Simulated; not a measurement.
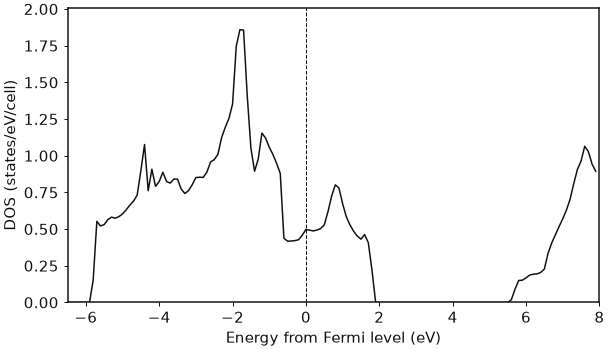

Density of states. Energies are counted from the Fermi level.

Calculation on Br, space group I4/mmm (No. 139), 1 atom in the primitive cell; a = 2.847 Å, c = 7.155 Å (tetragonal axes).

Computed with an electronic-structure code: revPBE, PseudoDojo stringent (PBE files), no spin polarisation, no spin-orbit coupling, 13×13×13 k mesh in the self-consistent step, 1034 eV cutoff, Methfessel-Paxton smearing of 0.1 eV.

Q: What is the density of states at the Fermi level?

A: It is a metal. The density of states at the Fermi level is about 0.47 per eV and cell (mean within 0.25 eV).

The density of states comes from the program's own step for it, whose mesh and broadening can differ from those of the self-consistent step. The potentials were made for another functional. An odd number of electrons without spin polarisation forces a metal.

Run time: a run of the calculation behind this took 14 s on one thread of AMD EPYC 9R45 (Zen 5). The host was shared, so the time is rough. The program was a development build.
